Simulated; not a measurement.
# C3H3F3: reading failed and doubtful runs

Aim: try 3 inputs for C3H3F3 as typed, read how each ends, and find what has to change.

Computed with an electronic-structure code, Gaussian basis. Level: the settings change from run to run.

**1. The geometry**

The geometry comes from an earlier relaxation with PBE0-D4 in a triple-zeta def2 set; it is a stationary point, not always the lowest conformer.

SMILES `F/C=C/C(F)F`, 9 atoms, charge 0, spin multiplicity 1.

Atoms are counted from 1 here; the program's logs count them from 0.

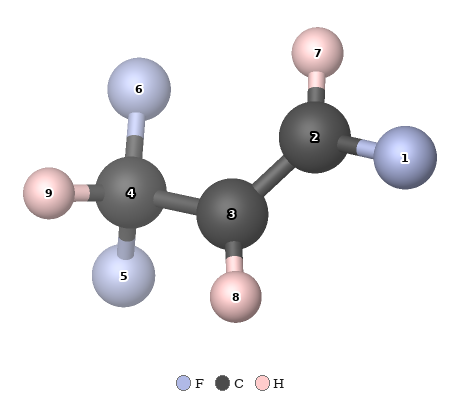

The geometry (fluorine light blue, carbon dark grey, hydrogen pink); atoms are numbered from 1 in the order of the file.

**2. Try 1**

Input file in.yaml:

```yaml
crystal:
  periodic: [false, false, false]
  atoms:
    - {symbol: F, position_ang: [2.846187, -3.933378, -0.104269]}
    - {symbol: C, position_ang: [2.004555, -1.581519, 0.167951]}
    - {symbol: C, position_ang: [-0.384881, -0.992841, -0.225601]}
    - {symbol: C, position_ang: [-1.349844, 1.625888, 0.080998]}
    - {symbol: F, position_ang: [-2.428240, 2.428203, -2.112699]}
    - {symbol: F, position_ang: [0.540379, 3.263462, 0.647628]}
    - {symbol: H, position_ang: [3.469244, -0.269149, 0.734355]}
    - {symbol: H, position_ang: [-1.741600, -2.422136, -0.781410]}
    - {symbol: H, position_ang: [-2.788560, 1.793977, 1.560923]}
basis:
  gaussian: {orbitals: ANO-RCC-VTZP, final_grid: {core_spheres: 5, valence_spheres: 4, degree: 11}}
total_charge: 1
magnetization: {spin_polarized: true, initial_magnetization: 1}
hamiltonian: {xc: {name: BLYP}}
accuracy: high
output: {forces: true}
```

Command:

```bash
> dft run in.yaml --threads 4 --pin off --events-out ev --progress --plain --max-ram 10444MiB
```

Output:

```text
Functional definition: BLYP
  name "BLYP"
  cite "Becke, Phys. Rev. A 38, 3098 (1988) doi:10.1103/PhysRevA.38.3098"
  cite "Lee, Yang & Parr, Phys. Rev. B 37, 785 (1988) doi:10.1103/PhysRevB.37.785"
  parameter beta = 0.0042
  parameter a = 0.04918
  parameter b = 0.132
  parameter c = 0.2533
  parameter d = 0.349
  exchange = b88_x(beta = beta)
  correlation = lyp_c(a = a, b = b, c = c, d = d)
4145 factors; integrals over basis functions are off by at most 3.0e-9 eV
mean field evaluation 1: about -11236.3754 eV, gradient 9.7e1 eV
mean field evaluation 2: about -9972.7260 eV, gradient 3.1e2 eV
mean field evaluation 4: about -10475.0449 eV, gradient 2.3e2 eV
mean field evaluation 8: about -11278.3465 eV, gradient 2.0e1 eV
mean field evaluation 16: about -11280.8040 eV, gradient 8.2e-1 eV
mean field evaluation 32: about -11280.8229 eV, gradient 2.4e-8 eV
mean field evaluation 64: about -11270.4120 eV, gradient 2.4e1 eV
mean field evaluation 96: about -11278.4673 eV, gradient 1.8e1 eV
mean field evaluation 128: about -11280.7918 eV, gradient 1.2e0 eV
mean field evaluation 160: about -11280.0364 eV, gradient 6.2e0 eV
mean field evaluation 192: about -11280.2851 eV, gradient 8.7e0 eV
mean field evaluation 224: about -11280.9295 eV, gradient 9.1e-2 eV
mean field evaluation 256: about -11280.6212 eV, gradient 3.0e-1 eV
mean field evaluation 288: about -11279.1418 eV, gradient 1.8e1 eV
mean field evaluation 320: about -11280.9269 eV, gradient 6.3e-1 eV
Error: SIGTERM received: run cancelled behind 340 evaluations of the mean field
```

Wall time 91 s (4 threads of Arm Neoverse V2, shared host).

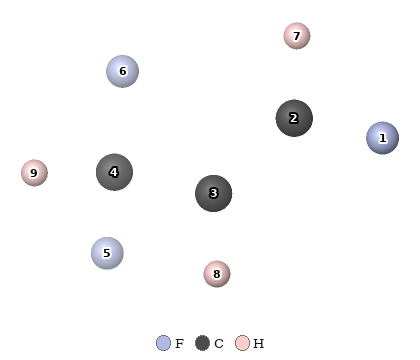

The geometry of this input.

**Diagnosis.** The run hit its time limit. The coordinates are in bohr but typed as ångström. The shortest distance is 2.05 Å (C2–H7), against 1.08 Å in the relaxed molecule. It also asks for charge 1 and multiplicity 2, another species or state than the molecule above. Fix: take the coordinates from the file in ångström, and set charge and spin to those of the species named.

**3. Try 2**

Input file in.yaml:

```yaml
crystal:
  periodic: [false, false, false]
  atoms:
    - {symbol: F, position_ang: [1.506137, -2.081453, -0.055177]}
    - {symbol: C, position_ang: [1.060764, -0.836903, 0.088876]}
    - {symbol: C, position_ang: [-0.203670, -0.525389, -0.119383]}
    - {symbol: C, position_ang: [-0.714306, 0.860383, 0.042862]}
    - {symbol: F, position_ang: [-1.284969, 1.284949, -1.117992]}
    - {symbol: F, position_ang: [0.285956, 1.726949, 0.342710]}
    - {symbol: H, position_ang: [1.835844, -0.142428, 0.388604]}
    - {symbol: H, position_ang: [-0.921615, -1.281739, -0.413504]}
    - {symbol: H, position_ang: [-1.475642, 0.949332, 0.826005]}
basis:
  gaussian: {orbitals: "6-311G**"}
hamiltonian: {xc: {name: wPBEh}}
accuracy: high
output: {forces: true}
```

Launched as before.

Output:

```text
Error: <dir> can't be read: No such file or directory (os error 2)
```

It took 0.05 s on 4 threads of Arm Neoverse V2, shared host.

Diagnosis: Nothing was computed: the input was turned down at the start. It says: «<dir> can't be read: No such file or directory (os error 2)» The program finds no basis under the name given. Fix: name a listed orbital basis.

**4. Try 3**

Input file in.yaml:

```yaml
crystal:
  periodic: [false, false, false]
  atoms:
    - {symbol: F, position_ang: [1.506137, -2.081453, -0.055177]}
    - {symbol: C, position_ang: [1.060764, -0.836903, 0.088876]}
    - {symbol: C, position_ang: [-0.203670, -0.525389, -0.119383]}
    - {symbol: C, position_ang: [-0.714306, 0.860383, 0.042862]}
    - {symbol: F, position_ang: [-1.284969, 1.284949, -1.117992]}
    - {symbol: F, position_ang: [0.285956, 1.726949, 0.342710]}
    - {symbol: H, position_ang: [-0.621615, -1.231739, -0.113504]}
    - {symbol: H, position_ang: [-0.921615, -1.281739, -0.413504]}
    - {symbol: H, position_ang: [-1.475642, 0.949332, 0.826005]}
basis:
  gaussian: {orbitals: def2-mTZVPP}
total_charge: 1
magnetization: {spin_polarized: true, initial_magnetization: 1}
hamiltonian: {xc: {name: B3LYP}, dispersion: d4}
output: {forces: true}
```

Launched as before.

Output, shortened:

```text
Functional definition: B3LYP
  name "B3LYP"
  cite "Stephens, Devlin, Chabalowski & Frisch, J. Phys. Chem. 98, 11623 (1994) doi:10.1021/j100096a001"
  cite "Becke, Phys. Rev. A 38, 3098 (1988) doi:10.1103/PhysRevA.38.3098"
  cite "Lee, Yang & Parr, Phys. Rev. B 37, 785 (1988) doi:10.1103/PhysRevB.37.785"
  cite "Vosko, Wilk & Nusair, Can. J. Phys. 58, 1200 (1980) doi:10.1139/p80-159"
[...]
1182 factors; their error is unknown
[...]
mean field -11291.14116044 eV, -414.9417842357 hartree, gradient 4.9e-5 eV, S^2 0.758548; 0 other end points of the search recorded, 0 dependent functions left out
[...]
reference -11291.14135919 eV, -414.9417915397 hartree; 24, 23 occupied and 120, 121 virtual orbitals, 1182 factors
Total energy: -11291.36792578 eV, -414.9501177083 hartree
Atom 0 at     1.506137    -2.081453    -0.055177 Å, force    -0.324702     2.565089     0.576347 eV/Å
Atom 1 at     1.060764    -0.836903     0.088876 Å, force     1.167622    -3.616302    -0.930678 eV/Å
Atom 2 at    -0.203670    -0.525389    -0.119383 Å, force    12.738648    19.810956     0.196458 eV/Å
Atom 3 at    -0.714306     0.860383     0.042862 Å, force    -1.738120     2.159387     0.148271 eV/Å
Atom 4 at    -1.284969     1.284949    -1.117992 Å, force     0.157170    -0.515209     0.044984 eV/Å
Atom 5 at     0.285956     1.726949     0.342710 Å, force     0.123410    -1.100023    -0.096009 eV/Å
Atom 6 at    -0.621615    -1.231739    -0.113504 Å, force    16.434188   -14.258256    29.417831 eV/Å
Atom 7 at    -0.921615    -1.281739    -0.413504 Å, force   -28.605526    -4.897778   -29.400340 eV/Å
Atom 8 at    -1.475642     0.949332     0.826005 Å, force     0.047310    -0.147864     0.043136 eV/Å
Dipole moment:    -0.356257    -1.092265     0.249566 e Å
```

Run time: 2.2 s. Hardware: 4 threads of Arm Neoverse V2, shared host.

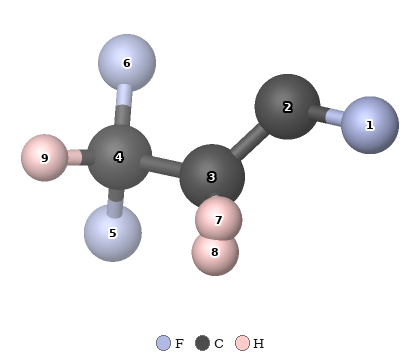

The geometry of this input.

Diagnosis: The run converged, but a converged run isn't a right one. One atom was put on top of another. The shortest distance is 0.43 Å (H7–H8), against 1.08 Å in the relaxed molecule. It also asks for charge 1 and multiplicity 2, another species or state than the molecule above. Its energy is no property of the relaxed molecule. Fix: restore the atom's position, and set charge and spin to those of the species named.

**5. Summary**

```csv
try,level,ended,cause,time
1,BLYP/ANO-RCC-VTZP,timeout,the coordinates are in bohr but typed as ångström,91 s
2,wPBEh/6-311G**,refused,the program finds no basis under the name given,0.05 s
3,B3LYP/def2-mTZVPP,converged,one atom was put on top of another,2.2 s
```

In words: 1 timeout, 1 refused, 1 converged. A refusal costs next to no computing time. The dangerous case is the input that converges on a wrong geometry, charge, spin, basis or grid: often only a look at the input shows it.
